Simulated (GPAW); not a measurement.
# Bi (P2/m) in GPAW: equation of state with r2SCAN

Aim: the equation of state of Bi with r2SCAN.

All numbers are computed with GPAW 26.7.0; they aren't measurements. Logs are shortened: lines on timing, memory, paths and dates and some standing lists are left out, and cuts for length are marked. The log counts tension as positive stress, the text compression.

## (1) The crystal as given

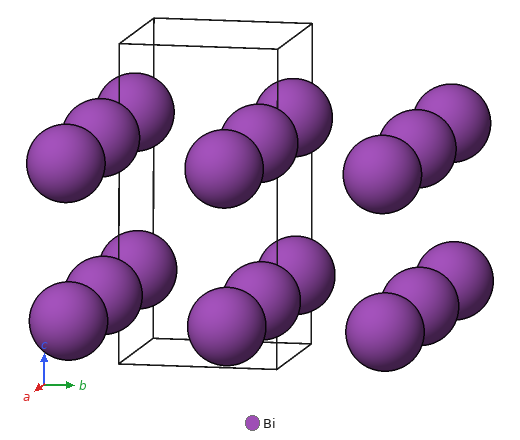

The structure, seen slightly off an axis (bismuth purple).

This isn't the form of Bi at room conditions, which is rhombohedral.

## (2) Equation of state, r2SCAN

run.py

```python
from ase import Atoms
from ase.eos import EquationOfState
from ase.io import Trajectory
from ase.units import GPa
from ase.parallel import parprint
from gpaw import GPAW, PW

atoms = Atoms(['Bi', 'Bi'],
              cell=[[3.238376246, 0.0, 0.0],
                    [0.0, 3.22164332, 0.0],
                    [-0.0804548793, 0.0, 6.4438887882]],
              scaled_positions=[[0.54424725, 0.0, 0.74957789],
                                [0.45575275, 0.0, 0.25042211]],
              pbc=True)

traj = Trajectory('eos.traj', 'w')
volumes, energies = [], []
for x in [0.94, 0.96, 0.98, 1.0, 1.02, 1.04, 1.06]:
    a = atoms.copy()
    a.set_cell(atoms.cell * x**(1 / 3), scale_atoms=True)
    calc = GPAW(mode=PW(600),
                xc='MGGA_X_R2SCAN+MGGA_C_R2SCAN',
                kpts={'size': (6, 6, 3), 'gamma': True},
                occupations={'name': 'fermi-dirac', 'width': 0.05},
                nbands=25,
                convergence={'density': 1e-05, 'energy': 1e-05},
                maxiter=150,
                txt=f'eos-{x:.2f}.txt')
    a.calc = calc
    energies.append(a.get_potential_energy(force_consistent=True))
    volumes.append(a.get_volume())
    p = -a.get_stress()[:3].mean() / GPa
    calc.write(f'eos-{x:.2f}.gpw')
    traj.write(a)
    parprint(f'{x:.2f} {volumes[-1]:10.4f} A^3 {energies[-1]:14.6f} eV {p:9.3f} GPa', flush=True)

v0, e0, B = EquationOfState(volumes, energies, eos='birchmurnaghan').fit()
parprint(f'V0 = {v0:.4f} A^3, E0 = {e0:.6f} eV, B0 = {B / GPa:.2f} GPa')
```

Potentials or basis: GPAW PAW data sets (gpaw-data 1.2.1), pw.

Command:

```console
$ OMP_NUM_THREADS=1 mpirun -n 4 gpaw python run.py
```

The program printed:

```text
__  _  _
 | _ |_)|_||  |
 |__||  | ||/\| - 26.7.0

Input parameters:
  mode=PW(ecut=600.0),
  convergence={'density': 1e-05, 'energy': 1e-05},
  kpts=MonkhorstPack(size=(6, 6, 3), gamma=True),
  maxiter=150,
  nbands=25,
  occupations=Occupations(name='fermi-dirac', width=0.05),
  xc=XC(name='MGGA_X_R2SCAN+MGGA_C_R2SCAN')

Diagonalizing LCAO Hamiltonian
Converting LCAO to pw mode

       Bi

       Bi

Atoms  # Å, Bohr magnetons
|   | symbol |        x |        y |        z |    initial magnetic moments |
|---|--------|----------|----------|----------|-----------------------------|
| 0 |     Bi | 1.667422 | 0.000000 | 4.731593 | ( 0.0000,  0.0000,  0.0000) |
| 1 |     Bi | 1.426034 | 0.000000 | 1.580750 | ( 0.0000,  0.0000,  0.0000) |

Unit cell  # Å
| periodic |         x |        y |        z |  lengths |    angles |
|----------|-----------|----------|----------|----------|-----------|
|      yes |  3.172268 | 0.000000 | 0.000000 | 3.172268 | 90.000000 |
|      yes |  0.000000 | 3.155877 | 0.000000 | 3.155877 | 90.715327 |
|      yes | -0.078812 | 0.000000 | 6.312344 | 6.312836 | 90.000000 |

Number of symmetries: 4
Symmetry operations  # r_c * U_cc + t_c -> r_c
|   | kind |            matrix            |
|---|------|------------------------------|
| 0 |  E   |  1, 0, 0,  0, 1, 0,  0, 0, 1 |
| 1 |  σ   |  1, 0, 0,  0,-1, 0,  0, 0, 1 |
| 2 |  C2  | -1, 0, 0,  0, 1, 0,  0, 0,-1 |
| 3 |  i   | -1, 0, 0,  0,-1, 0,  0, 0,-1 |

BZ-sampling:
  Number of BZ points: 108
  Number of IBZ points: 40

  Monkhorst-Pack size: [6, 6, 3]
  Monkhorst-Pack shift: [0.08333333333333333, 0.08333333333333333, 0.0]

K-points  # in reciprocal-cell coordinates
|     |                                coordinates |     weight |
|-----|--------------------------------------------|------------|
|   0 | (  0.00000000,   0.00000000,   0.00000000) | 0.00925926 |
|   1 | (  0.00000000,   0.00000000,   0.33333333) | 0.01851852 |
|   2 | (  0.00000000,   0.16666667,   0.00000000) | 0.01851852 |
|   3 | (  0.00000000,   0.16666667,   0.33333333) | 0.03703704 |
|   4 | (  0.00000000,   0.33333333,   0.00000000) | 0.01851852 |
|   5 | (  0.00000000,   0.33333333,   0.33333333) | 0.03703704 |
|   6 | (  0.00000000,   0.50000000,   0.00000000) | 0.00925926 |
|   7 | (  0.00000000,   0.50000000,   0.33333333) | 0.01851852 |
|   8 | (  0.16666667,   0.00000000,  -0.33333333) | 0.01851852 |
|   9 | (  0.16666667,   0.00000000,   0.00000000) | 0.01851852 |
| ... |                                            |            |
|  39 | (  0.50000000,   0.50000000,   0.33333333) | 0.01851852 |

Plane wave coefficients: 2129
Cutoff: 600.0 eV

Spin-components: 1 (collinear spins)
Bands:           25
Projectors:      12
Spin-degeneracy: 2
Datatype:        complex128

Parallelization:
  kpt:    4
  domain: 1
  band:   1

Density:
  Valence electrons: 30.0
  Components: 1
  Grid points: [18 18 36]
  Charge: 0.0  # |e|

Potential:
  Grid points: [18 18 36]

species:
  Bi:
    name:    Bismuth
    Z:       83.0
    valence: 15
    core:    68
    charge:  0.0  # [|e|]
    compensation charges:
      type: gauss
      rc: 0.38  # [Å]
      lmax: 2
    cutoffs:
      filter: 2.23  # [Å]
      core: 2.33  # [Å]
    projectors
    | kind |    occ | energy [eV] | rcut [Å] |
    |------|--------|-------------|----------|
    |   6s |  2.000 |     -14.385 |    1.286 |
    |   6p |  3.000 |      -4.580 |    1.275 |
    |   5d | 10.000 |     -27.119 |    1.349 |
    |    s |        |      12.827 |    1.286 |
    |    p |        |      22.631 |    1.275 |
    |    d |        |       0.093 |    1.349 |

    Using partial waves for Bi as LCAO basis

Reference energy: -1169696.765905  # eV

eigensolver:
  PPCG
  Converge bands: occupied
  niter=2

density mixing:
  MSR1-Mixer
  Pratt-step length: 0.05
  Maximum mixing coefficient: 0.75
  Old densities: 10
  SVD Regularization: 0.005
  Good broyden scale: 1.0
  Trust region scale: 1.0
  Backstep threshold: 4.0
  History deletion threshold: 6.0
  Fourier metric: weight=20.0, sigma=0.015

occupation numbers:
  Fermi-Dirac:
    width: 0.0500  # eV

poisson solver:
  ecut: 4800.0  # eV

xc functional:
  name: MGGA_X_R2SCAN+MGGA_C_R2SCAN with 2 nearest neighbor stencil

convergence criteria:
- Maximum integral of absolute [dens]ity change: 1e-05 electrons / valence electron
- Maximum [total energy] change in last 3 cyles: 1e-05 eV / valence electron
- Maximum integral of absolute [eigenst]ate change: 4e-08 eV^2 / valence electron
maximum number of iterations: 150

SCF iterations
|iter     | |      energy | eigst |  dens |
|---------|-|-------------|-------|-------|
|iter:   1| |  -48.367829 | -0.22 |       |
|iter:   2| |  -43.354046 | -2.10 | -1.77 |
|iter:   3| |  -43.392777 | -2.49 | -1.77 |
|iter:   4| |  -43.421193 | -2.78 | -1.97 |
|iter:   5| |  -43.410064 | -3.79 | -1.99 |
|iter:   6| |  -43.405377 | -4.05 | -2.20 |
|iter:   7| |  -43.405231 | -4.69 | -2.64 |
|iter:   8| |  -43.405224c| -5.84 | -3.14 |
|iter:   9| |  -43.405219c| -6.57 | -3.51 |
|iter:  10| |  -43.405218c| -6.55 | -3.78 |
|iter:  11| |  -43.405218c| -7.55c| -4.26 |
|iter:  12| |  -43.405218c| -8.28c| -5.57c|

Converged in 12 steps
Energy contributions relative to reference atoms: (reference = -1169696.765905)

Energy contributions:
  Kinetic:          45.673954
  Coulomb:         -41.547290
  Zero:             -2.687627
  External:          0.000000
  Xc:              -44.842648
  Entropy:          -0.003213
  Spinorbit:         0.000000
  ----------------------------
  Free energy:     -43.406824
  Extrapolated:    -43.405218

dipole moment: (0.000001, -24.563677, 0.000003)  # |e|*Ang

Fermi level: 7.527
Eigenvalues  # (at kpt = [0.000, 0.000, 0.000])
| band index |      eig [eV] | occ [0-2] |
|------------|---------------|-----------|
|          0 |       -16.774 |     2.000 |
|        ... |               |           |
|          5 |       -16.412 |     2.000 |
|          6 |       -16.329 |     2.000 |
|          7 |       -16.318 |     2.000 |
|          8 |       -16.316 |     2.000 |
|          9 |       -16.309 |     2.000 |
|         10 |        -6.933 |     2.000 |
[... 8 lines left out ...]
|         19 |        15.766 |     0.000 |
|         20 |        15.946 |     0.000 |
|        ... |               |           |
|         24 |        18.787 |     0.000 |

No gap
No difference between direct/indirect transitions

Stress tensor  # eV/Ang^3
|         x |         y |         z |
|-----------|-----------|-----------|
| -0.033682 |  0.000000 | -0.000973 |
|  0.000000 | -0.039806 |  0.000000 |
| -0.000973 |  0.000000 | -0.036804 |

# Writing to eos-0.94.gpw (mode='')
```

Wall time 2.9 min (4 MPI ranks of Arm Neoverse V2, shared host); peak memory 0.81 GiB.

What came out:

| Item | Value |
| --- | --- |
| Equilibrium volume | 34.61 Å³/atom (rough: see the caveat) |
| Bulk modulus at fixed shape and positions | 52 GPa (rough) |

Energy against volume, from the lowest point:
| volume (Å³/atom) | energy (meV/atom) |
| --- | --- |
| 31.597 | 50.50 |
| 32.270 | 29.08 |
| 32.942 | 13.91 |
| 33.614 | 4.44 |
| 34.286 | 0.00 |
| 34.959 | 0.04 |
| 35.631 | 4.08 |

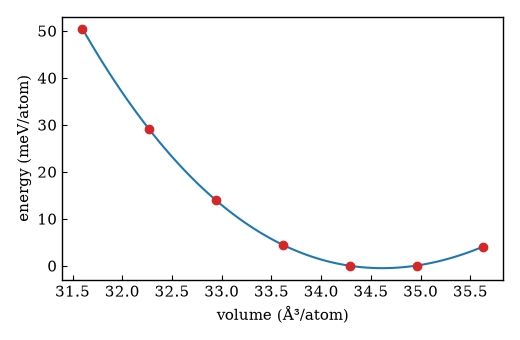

E(V) and its fit.

Caveat: the cell was scaled at fixed shape and fractional positions, which overstates the stiffness of a crystal with free parameters, most of all of layers and chains; the PAW data sets were made with another functional, which shifts forces and pressure a little; spin-orbit coupling is left out, which moves the levels of the heavy elements.
